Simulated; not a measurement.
# V_O (site 1) in AlPO4 (P3_121), charge +2

Aim: the structure, spin and electronic states of V_O (site 1) in AlPO4 (P3_121) with charge +2. The model is a cell of 72 host atoms with 1 O taken out.

Program: an electronic-structure code. Level of theory: plane-wave PAW DFT, PBEsol; relaxation and single points of a defect supercell at fixed charge in a uniform background. Results are calculated unless marked as measured.

## (1) Starting point

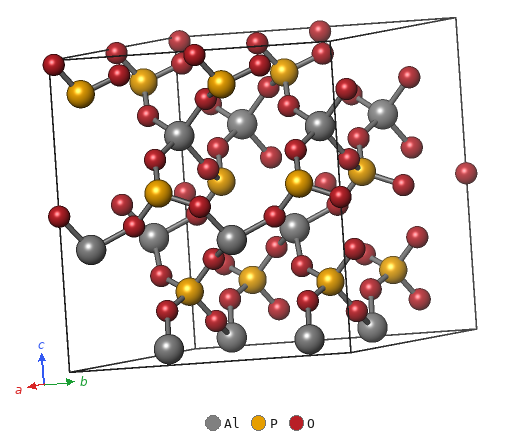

The cell as given, slightly off an axis (aluminium grey, phosphorus orange, oxygen red). Bonds to atoms that aren't drawn are left out. Some periodic images of atoms are drawn too.

The cell holds 71 atoms: 12 Al, 12 P and 47 O. Its edges and angles: a = 9.958 Å, b = 9.958 Å, c = 11.022 Å, α = 90.0°, β = 90.0°, γ = 120.0°. It derives from AlPO4 (space group P3_121). Nearest the centre at fractional (0.293, 0.421, 0.450): P6 at 1.54 Å, Al18 at 1.75 Å, O9 at 2.48 Å, O12 at 2.50 Å, O17 at 2.53 Å, O30 at 2.81 Å, O15 at 2.85 Å, O28 at 2.90 Å. The cell carries charge +2.

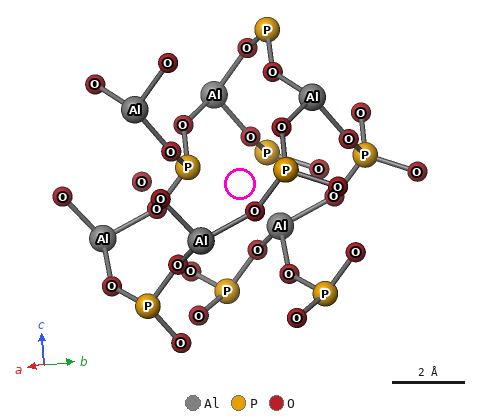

The atoms within 5 Å of the centre. A ring marks the centre wherever it is empty. Bonds to atoms that aren't drawn are left out.

The host's dielectric constants go in as inputs: (2.41, 2.41, 2.45) for the electrons alone, 4.71 with the ions, from a response run on this crystal (DFPT, PBEsol) at that run's own cell.

The cell's shortest repeat is 10.0 Å.

## (2) Geometry, PBEsol

Each atom starts 0.05 Å or so off its site in a random direction. Forces are taken at one point at (¼, ¼, ¼). The cell holds 2 electrons fewer than the neutral one, with a uniform background that keeps it neutral on the whole.

Input file qp2.relax/input.yaml:

```yaml
crystal:
  lattice:
    - [9.957685, 6.0e-08, 0.0]
    - [-4.97884255, 8.62360814, 0.0]
    - [0.0, 0.0, 11.02217119]
  atoms:
    - { symbol: Al, position: [0.23358586, 0.0, 0.33333333] }
    - { symbol: Al, position: [0.0, 0.23358586, 0.66666667] }
    - { symbol: Al, position: [0.26641414, 0.26641414, 0.0] }
    - { symbol: P, position: [0.23366027, 0.0, 0.83333333] }
    - { symbol: P, position: [0.0, 0.23366027, 0.16666667] }
    - { symbol: P, position: [0.26633973, 0.26633973, 0.5] }
    - { symbol: O, position: [0.12864731, 0.20722959, 0.11620082] }
    - { symbol: O, position: [0.07858228, 0.37135269, 0.78286749] }
    - { symbol: O, position: [0.42141772, 0.29277041, 0.55046584] }
    - { symbol: O, position: [0.37135269, 0.07858228, 0.21713251] }
    - { symbol: O, position: [0.20722959, 0.12864731, 0.88379918] }
    - { symbol: O, position: [0.20768201, 0.14553231, 0.3975139] }
    - { symbol: O, position: [0.35446769, 0.0621497, 0.73084723] }
    - { symbol: O, position: [0.4378503, 0.29231799, 0.06418056] }
    - { symbol: O, position: [0.0621497, 0.35446769, 0.26915277] }
    - { symbol: O, position: [0.29231799, 0.4378503, 0.93581944] }
    - { symbol: O, position: [0.14553231, 0.20768201, 0.6024861] }
    - { symbol: Al, position: [0.23358586, 0.5, 0.33333333] }
    - { symbol: Al, position: [0.0, 0.73358586, 0.66666667] }
    - { symbol: Al, position: [0.26641414, 0.76641414, 0.0] }
    - { symbol: P, position: [0.23366027, 0.5, 0.83333333] }
    - { symbol: P, position: [0.0, 0.73366027, 0.16666667] }
    - { symbol: P, position: [0.26633973, 0.76633973, 0.5] }
    - { symbol: O, position: [0.12864731, 0.70722959, 0.11620082] }
    - { symbol: O, position: [0.29277041, 0.92141772, 0.44953416] }
    - { symbol: O, position: [0.07858228, 0.87135269, 0.78286749] }
    - { symbol: O, position: [0.42141772, 0.79277041, 0.55046584] }
    - { symbol: O, position: [0.37135269, 0.57858228, 0.21713251] }
    - { symbol: O, position: [0.20722959, 0.62864731, 0.88379918] }
    - { symbol: O, position: [0.20768201, 0.64553231, 0.3975139] }
    - { symbol: O, position: [0.35446769, 0.5621497, 0.73084723] }
    - { symbol: O, position: [0.4378503, 0.79231799, 0.06418056] }
    - { symbol: O, position: [0.0621497, 0.85446769, 0.26915277] }
    - { symbol: O, position: [0.29231799, 0.9378503, 0.93581944] }
    - { symbol: O, position: [0.14553231, 0.70768201, 0.6024861] }
    - { symbol: Al, position: [0.73358586, 0.0, 0.33333333] }
    - { symbol: Al, position: [0.5, 0.23358586, 0.66666667] }
    - { symbol: Al, position: [0.76641414, 0.26641414, 0.0] }
    - { symbol: P, position: [0.73366027, 0.0, 0.83333333] }
    - { symbol: P, position: [0.5, 0.23366027, 0.16666667] }
    - { symbol: P, position: [0.76633973, 0.26633973, 0.5] }
    - { symbol: O, position: [0.62864731, 0.20722959, 0.11620082] }
    - { symbol: O, position: [0.79277041, 0.42141772, 0.44953416] }
    - { symbol: O, position: [0.57858228, 0.37135269, 0.78286749] }
    - { symbol: O, position: [0.92141772, 0.29277041, 0.55046584] }
    - { symbol: O, position: [0.87135269, 0.07858228, 0.21713251] }
    - { symbol: O, position: [0.70722959, 0.12864731, 0.88379918] }
    - { symbol: O, position: [0.70768201, 0.14553231, 0.3975139] }
    - { symbol: O, position: [0.85446769, 0.0621497, 0.73084723] }
    - { symbol: O, position: [0.9378503, 0.29231799, 0.06418056] }
    - { symbol: O, position: [0.5621497, 0.35446769, 0.26915277] }
    - { symbol: O, position: [0.79231799, 0.4378503, 0.93581944] }
    - { symbol: O, position: [0.64553231, 0.20768201, 0.6024861] }
    - { symbol: Al, position: [0.73358586, 0.5, 0.33333333] }
    - { symbol: Al, position: [0.5, 0.73358586, 0.66666667] }
    - { symbol: Al, position: [0.76641414, 0.76641414, 0.0] }
    - { symbol: P, position: [0.73366027, 0.5, 0.83333333] }
    - { symbol: P, position: [0.5, 0.73366027, 0.16666667] }
    - { symbol: P, position: [0.76633973, 0.76633973, 0.5] }
    - { symbol: O, position: [0.62864731, 0.70722959, 0.11620082] }
    - { symbol: O, position: [0.79277041, 0.92141772, 0.44953416] }
    - { symbol: O, position: [0.57858228, 0.87135269, 0.78286749] }
    - { symbol: O, position: [0.92141772, 0.79277041, 0.55046584] }
    - { symbol: O, position: [0.87135269, 0.57858228, 0.21713251] }
    - { symbol: O, position: [0.70722959, 0.62864731, 0.88379918] }
    - { symbol: O, position: [0.70768201, 0.64553231, 0.3975139] }
    - { symbol: O, position: [0.85446769, 0.5621497, 0.73084723] }
    - { symbol: O, position: [0.9378503, 0.79231799, 0.06418056] }
    - { symbol: O, position: [0.5621497, 0.85446769, 0.26915277] }
    - { symbol: O, position: [0.79231799, 0.9378503, 0.93581944] }
    - { symbol: O, position: [0.64553231, 0.70768201, 0.6024861] }
  host:
    repeats: [2, 2, 1]
    atoms:
      - { symbol: Al, position: [0.46717172, 0.0, 0.33333333] }
      - { symbol: Al, position: [0.0, 0.46717172, 0.66666667] }
      # ... 16 more atoms of the perfect host
total_charge: 2
basis:
  ecutwfc: 420
  xc_grid: 2
hamiltonian:
  xc: pbesol
kpoints:
  mp_grid: { grid: [1, 1, 1], shift: [0.25, 0.25, 0.25] }
scf:
  occupations: { method: fixed }
  max_iter: 100
output:
  forces: true
  charged_corrections:
    epsilon: [2.41, 2.41, 2.45]
    static_epsilon: 4.71
    defect_position: [0.29277, 0.421418, 0.449534]
relax:
  f_tol: 0.02
  max_steps: 80
  random_displacement: { amplitude: 0.05, seed: 1056 }
checkpoint:
  write: "../qp2.relax.run"
  compress: false
  write_wavefunctions: true
  write_every: 100000
```

The run is started by

```bash
> dft run input.yaml --threads 4 --pin off --max-ram 7536MiB --backend cpu --events-out ev --progress --plain --runs-dir out
```

Numbers of over 12 decimals in the logs are rounded to 6 here.

The program printed:

```text
[... repeated set-up lines and file paths are left out, and long positions are rounded to six places ...]
Engine: dft, aarch64-unknown-linux-gnu
Pseudopotentials: kind: paw
Pseudopotential: Al, paw, valence charge 3, recommended cutoff 420 eV (normal), Al.paw
Pseudopotential: P, paw, valence charge 5, recommended cutoff 420 eV (normal), P.paw
Pseudopotential: O, paw, valence charge 6, recommended cutoff 420 eV (normal), O.paw
Functional definition: PBEsol
  exchange = pbesol_x
  correlation = pbesol_c
Crystal: 71 atoms, lattice volume = 946.487 Å³
Basis set: ecut = 420 eV, 18493 PW (Γ), exchange–correlation on 144×144×150 points (8 copies of the dense FFT grid, shifted against one another)
Bands: 259, of which v1, the nominal top of the filled ones, is band 188 counted from 1 (187 counted from 0)
Symmetry: 1 space group operations
k-points: 1
Non-local potential: Al, projectors of the file, l = 0: 2, l = 1: 2, l = 2: 1
Non-local potential: P, projectors of the file, l = 0: 2, l = 1: 2, l = 2: 2
Non-local potential: O, projectors of the file, l = 0: 2, l = 1: 2, l = 2: 1
PAW form: soft (Blöchl's): semilocal exchange-correlation on the pseudo side does not see the compensation charge
PAW frozen core: Al, regenerated for the run's functional, and the local potential with it (the file was generated under x = pbe(κ = 0.804, μ = 0.219515), c = pbe(β = 0.066725))
PAW frozen core: P, regenerated for the run's functional, and the local potential with it (the file was generated under x = pbe(κ = 0.804, μ = 0.219515), c = pbe(β = 0.066725))
PAW frozen core: O, regenerated for the run's functional, and the local potential with it (the file was generated under x = pbe(κ = 0.804, μ = 0.219515), c = pbe(β = 0.066725))
PAW one-centre angular grid: Al, 110 points (default); XC on 64 Gauss nodes
PAW one-centre angular grid: P, 110 points (default); XC on 64 Gauss nodes
PAW one-centre angular grid: O, 110 points (default); XC on 64 Gauss nodes
Initial density: superposition of atomic densities (neutral atoms scaled as one to the charged cell's electrons: chi_scale 0, normalization atom), corrected by the library's trained network
Initial wavefunctions: pseudopotential atomic-orbital guess
Functional: x = pbesol(κ = 0.804, μ = 0.123457), c = pbesol(β = 0.046)
SCF iter   1: F=—  HF=-41605.938946 eV  |F-HF|=—  |Δ(HF+E_count)|=         —  Δρ=1.67e-2  dr2=9.95e0  ethr=1.77e-3  ⟨swp⟩=6.0  Hψ=947  notcnv=0  defer=69
preconditioner: auto → Resta (q_TF=auto, 2.339 Å⁻¹)  ε∞=3.0  [insulator: Δε(μ)=1.632 eV  Ē_g=16.632 eV  n_scr=212 (ndim 8)  ℏωp=23.4 eV  f_vac=0.130  ε∞_Penn≈3.0]
SCF iter   2: F=—  HF=-41604.137603 eV  |F-HF|=—  |Δ(HF+E_count)|=    1.80e0  Δρ=1.82e-2  dr2=6.36e0  ethr=1.77e-3  ⟨swp⟩=4.0  Hψ=414  notcnv=0  defer=69
SCF iter   3: F=—  HF=-41603.978967 eV  |F-HF|=—  |Δ(HF+E_count)|=   1.59e-1  Δρ=1.24e-2  dr2=4.23e0  ethr=1.69e-3  ⟨swp⟩=3.0  Hψ=271  notcnv=0  defer=69
SCF iter   4: F=—  HF=-41603.703658 eV  |F-HF|=—  |Δ(HF+E_count)|=   2.75e-1  Δρ=2.06e-2  dr2=7.80e0  ethr=1.13e-3  ⟨swp⟩=3.0  Hψ=271  notcnv=0  defer=69
SCF iter   5: F=—  HF=-41603.533795 eV  |F-HF|=—  |Δ(HF+E_count)|=   1.70e-1  Δρ=6.85e-3  dr2=7.10e-1  ethr=1.13e-3  ⟨swp⟩=1.0  Hψ=192  notcnv=0  defer=68
SCF iter   6: F=—  HF=-41603.555624 eV  |F-HF|=—  |Δ(HF+E_count)|=   2.18e-2  Δρ=7.28e-3  dr2=1.34e0  ethr=1.89e-4  ⟨swp⟩=2.0  Hψ=256  notcnv=0  defer=69
SCF iter   7: F=—  HF=-41603.519117 eV  |F-HF|=—  |Δ(HF+E_count)|=   3.65e-2  Δρ=8.56e-3  dr2=1.54e0  ethr=1.89e-4  ⟨swp⟩=2.0  Hψ=268  notcnv=0  defer=69
SCF iter   8: F=—  HF=-41603.511032 eV  |F-HF|=—  |Δ(HF+E_count)|=   8.09e-3  Δρ=3.58e-3  dr2=2.35e-1  ethr=1.89e-4  ⟨swp⟩=2.0  Hψ=265  notcnv=0  defer=69
SCF iter   9: F=—  HF=-41603.513706 eV  |F-HF|=—  |Δ(HF+E_count)|=   2.67e-3  Δρ=4.54e-3  dr2=5.92e-1  ethr=6.26e-5  ⟨swp⟩=2.0  Hψ=288  notcnv=0  defer=69  recentre
SCF iter  10: F=—  HF=-41603.502321 eV  |F-HF|=—  |Δ(HF+E_count)|=   1.14e-2  Δρ=2.88e-3  dr2=1.72e-1  ethr=6.26e-5  ⟨swp⟩=1.0  Hψ=192  notcnv=0  defer=69
SCF iter  11: F=—  HF=-41603.497871 eV  |F-HF|=—  |Δ(HF+E_count)|=   4.45e-3  Δρ=2.12e-3  dr2=6.96e-2  ethr=4.58e-5  ⟨swp⟩=1.0  Hψ=192  notcnv=0  defer=69
SCF iter  12: F=—  HF=-41603.495376 eV  |F-HF|=—  |Δ(HF+E_count)|=   2.50e-3  Δρ=1.82e-3  dr2=7.77e-2  ethr=1.85e-5  ⟨swp⟩=2.0  Hψ=193  notcnv=0  defer=69
SCF iter  13: F=—  HF=-41603.493036 eV  |F-HF|=—  |Δ(HF+E_count)|=   2.34e-3  Δρ=1.30e-3  dr2=2.36e-2  ethr=1.85e-5  ⟨swp⟩=1.0  Hψ=192  notcnv=0  defer=69
SCF iter  14: F=—  HF=-41603.493048 eV  |F-HF|=—  |Δ(HF+E_count)|=   1.25e-5  Δρ=1.16e-3  dr2=1.81e-2  ethr=6.28e-6  ⟨swp⟩=2.0  Hψ=266  notcnv=0  defer=69
SCF iter  15: F=—  HF=-41603.492288 eV  |F-HF|=—  |Δ(HF+E_count)|=   7.61e-4  Δρ=5.83e-4  dr2=5.50e-3  ethr=4.82e-6  ⟨swp⟩=2.0  Hψ=213  notcnv=0  defer=69
SCF iter  16: F=—  HF=-41603.490838 eV  |F-HF|=—  |Δ(HF+E_count)|=   1.45e-3  Δρ=5.50e-4  dr2=4.55e-3  ethr=1.46e-6  ⟨swp⟩=2.0  Hψ=260  notcnv=0  defer=69
SCF iter  17: F=—  HF=-41603.490750 eV  |F-HF|=—  |Δ(HF+E_count)|=   8.74e-5  Δρ=4.65e-4  dr2=4.65e-3  ethr=1.21e-6  ⟨swp⟩=1.0  Hψ=192  notcnv=0  defer=69
SCF iter  18: F=—  HF=-41603.490705 eV  |F-HF|=—  |Δ(HF+E_count)|=   4.53e-5  Δρ=1.33e-4  dr2=2.31e-4  ethr=1.21e-6  ⟨swp⟩=2.0  Hψ=193  notcnv=0  defer=69
[...]
relax step   7: F+E_penalty+E_count = -41609.53144382 eV  Δ(F+E_penalty+E_count) = -1.596e-1 eV  max|allowed force component| = 5.984e-1 eV/Å  Δτ_max = 0.1945 Å  (7 SCF iters, dr2 threshold 1.54e-5 eV, accepted)
relax step   8: F+E_penalty+E_count = -41609.70355411 eV  Δ(F+E_penalty+E_count) = -1.721e-1 eV  max|allowed force component| = 5.679e-1 eV/Å  Δτ_max = 0.1909 Å  (7 SCF iters, dr2 threshold 3.05e-5 eV, accepted)
relax step   9: F+E_penalty+E_count = -41609.90252483 eV  Δ(F+E_penalty+E_count) = -1.990e-1 eV  max|allowed force component| = 5.728e-1 eV/Å  Δτ_max = 0.1929 Å  (6 SCF iters, dr2 threshold 1.00e-4 eV, accepted)
relax step  10: F+E_penalty+E_count = -41610.04085210 eV  Δ(F+E_penalty+E_count) = -1.383e-1 eV  max|allowed force component| = 3.957e-1 eV/Å  Δτ_max = 0.1952 Å  (6 SCF iters, dr2 threshold 1.00e-4 eV, accepted)
relax step  11: F+E_penalty+E_count = -41610.12853006 eV  Δ(F+E_penalty+E_count) = -8.768e-2 eV  max|allowed force component| = 6.024e-1 eV/Å  Δτ_max = 0.2000 Å  (6 SCF iters, dr2 threshold 7.47e-5 eV, accepted)
relax step  12: F+E_penalty+E_count = -41610.15642875 eV  Δ(F+E_penalty+E_count) = -2.790e-2 eV  max|allowed force component| = 3.184e-1 eV/Å  Δτ_max = 0.0533 Å  (5 SCF iters, dr2 threshold 1.00e-4 eV, accepted)
relax step  13: F+E_penalty+E_count = -41610.18347914 eV  Δ(F+E_penalty+E_count) = -2.705e-2 eV  max|allowed force component| = 9.542e-2 eV/Å  Δτ_max = 0.1239 Å  (6 SCF iters, dr2 threshold 2.83e-5 eV, accepted)
relax step  14: F+E_penalty+E_count = -41610.18801937 eV  Δ(F+E_penalty+E_count) = -4.540e-3 eV  max|allowed force component| = 3.363e-2 eV/Å  Δτ_max = 0.0482 Å  (7 SCF iters, dr2 threshold 8.18e-7 eV, accepted)
relax step  15: F+E_penalty+E_count = -41610.18906510 eV  Δ(F+E_penalty+E_count) = -1.046e-3 eV  max|allowed force component| = 2.945e-2 eV/Å  Δτ_max = 0.0282 Å  (7 SCF iters, accepted)
[...]
relax step  16: F+E_penalty+E_count = -41610.18920672 eV  Δ(F+E_penalty+E_count) = -1.416e-4 eV  max|allowed force component| = 8.725e-3 eV/Å  Δτ_max = 0.0050 Å  (6 SCF iters, accepted)
NSCF: frozen V_eff on 1 k-points
the band table was solved once a step of the walk had ended and its energy, with any forces and stress, was formed, with the checks that follow a solve (1414 applications of the Hamiltonian). They found nothing against the state; [...]
SCF converged after 6 iterations
Free energy (F): -41610.189207 eV
Harris-Foulkes:  -41610.189207 eV  (|F-HF|=4.12e-8)
Internal energy: -41610.189207 eV  (E = F + TS)
E sigma→0 (E₀):  -41610.189207 eV
Fermi energy:    2.058183 eV
--- Per-component energies (eV) ---
  E_band       = -1897.980464
  E_kinetic    = 9561.367321
  E_local      = -25161.577710  (includes V_loc(G=0)·N_el)
  E_nonlocal   = 2758.778006
  E_hartree    = 9143.697936
  E_xc         = -4640.566485
  E_vxc        = -5485.258630  (∫ρ·V_xc dr)
  E_paw        = -19304.683844  (= ΣΔE_a)
  E_vpaw       = -1858.808046  (= ΣTr[D̂ρ^β])
  E_aug_tail   = 0.118712  (compensation charges beyond the density's cutoff)
  E_ewald      = -13969.764496
  E_core_change = 2.441353  (= ΣΔE_core)
  E_smearing   = -0.000000  (= −TS)
  E_closure    = -0.000000  (closes the sum)
  E_deformation_potential = 22.332501  (in the stress; not in F)
  Σ components = -41610.189207   (vs F -41610.189207, Δ=0.00e0)
--- Forces (eV/Å), atoms counted from 1 ---
  atom   1  Al    -0.00140272    -0.00007595     0.00020568
  atom   2  Al    -0.00137092    -0.00008538    -0.00211530
  [... 3 atoms left out ...]
  atom   6  P      0.00872605    -0.00038584    -0.00166396
  [... 2 atoms left out ...]
  atom   9  O     -0.00190488    -0.00251298    -0.00129744
  [... 2 atoms left out ...]
  atom  12  O     -0.00072873     0.00073575     0.00078477
  [... 2 atoms left out ...]
  atom  15  O     -0.00027515     0.00000895     0.00000601
  [... 1 atom left out ...]
  atom  17  O     -0.00193155     0.00026740     0.00225711
  atom  18  Al    -0.00115157    -0.00008691     0.00182111
  [... 8 atoms left out ...]
  atom  27  O      0.00033453     0.00043694    -0.00018118
  atom  28  O      0.00074551    -0.00147391    -0.00008167
  [... 1 atom left out ...]
  atom  30  O      0.00031337     0.00156643     0.00038674
  atom  31  O     -0.00080541     0.00005062     0.00042457
  [... 40 atoms left out ...]
  max |Σ_I F_I| component: 1.07e-4 eV/Å
--- Charged-cell corrections in eV (Makov–Payne, q = +2.000 e, ε = 4.710) ---
  F (periodic)     = -41610.189207  (uncorrected; the corrections below are reported, never added to it)
  E_corr1          = +1.762961  (monopole, q²α_M/2εL)
  F Makov-Payne    = -41608.426245  (F + E_corr1; no measured alignment; for a localised charge, not one spread in a band: unchecked)
  no potential alignment in this run, which stands beside a crystal: run the host's input off dft write-host-input, and read the two finished runs by dft place-levels (neither reads a slab, a wire or a sheet, whose cell leaves a vacuum)
--- Band table (eV) ---
  k-point 0: bands = ["-19.6949", "-18.6901", "-18.0588", "-18.0147", [... 251 left out ...] "13.2352", "13.2607", "13.2978", "13.3543"]
--- Relaxed structure (16 steps of the walk, 16 accepted, 0 SCFs on fresh bases) ---
  F+E_penalty+E_count = -41610.18920672 eV   max|allowed force component| = 8.725e-3 eV/Å
  atoms:
    - { symbol: Al, position: [0.241656, 0.001520, 0.325754] }
    - { symbol: Al, position: [-0.016890, 0.233582, 0.675313] }
    [... 3 atoms left out ...]
    - { symbol: P, position: [0.249528, 0.202186, 0.524998] }
    [... 2 atoms left out ...]
    - { symbol: O, position: [0.413929, 0.269884, 0.562370] }
    [... 2 atoms left out ...]
    - { symbol: O, position: [0.201742, 0.143851, 0.398950] }
    [... 2 atoms left out ...]
    - { symbol: O, position: [0.064111, 0.379348, 0.256119] }
    [... 1 atom left out ...]
    - { symbol: O, position: [0.136021, 0.206146, 0.607938] }
    - { symbol: Al, position: [0.189528, 0.577343, 0.253141] }
    [... 8 atoms left out ...]
    - { symbol: O, position: [0.414750, 0.795777, 0.547035] }
    - { symbol: O, position: [0.366906, 0.604499, 0.202463] }
    [... 1 atom left out ...]
    - { symbol: O, position: [0.201599, 0.666744, 0.389999] }
    - { symbol: O, position: [0.343555, 0.558876, 0.721424] }
    [... 40 atoms left out ...]
```

Elapsed: 2.3 min, on 4 threads of Arm Neoverse V2, shared host; peak memory 1.6 GiB; 8.8 min of CPU time.

(Part 1 of 2 ends here.)

[Logs are printed without paths, hosts, clocks, repeated set-up lines and the standing remarks that a program may print on its own settings, such as how far it seeks lower states.]

[Hosts, paths, dates, database ids (printed as entryN), source tags and the programs' standing remarks are cut or masked in the printed files.]

[A defect's name tells the site on which it was built; relaxed atoms can leave that site.]

[For some hosts the program warned that the k-mesh of the response run may be too coarse for force constants and the static dielectric constant; such warnings are not shown here.]
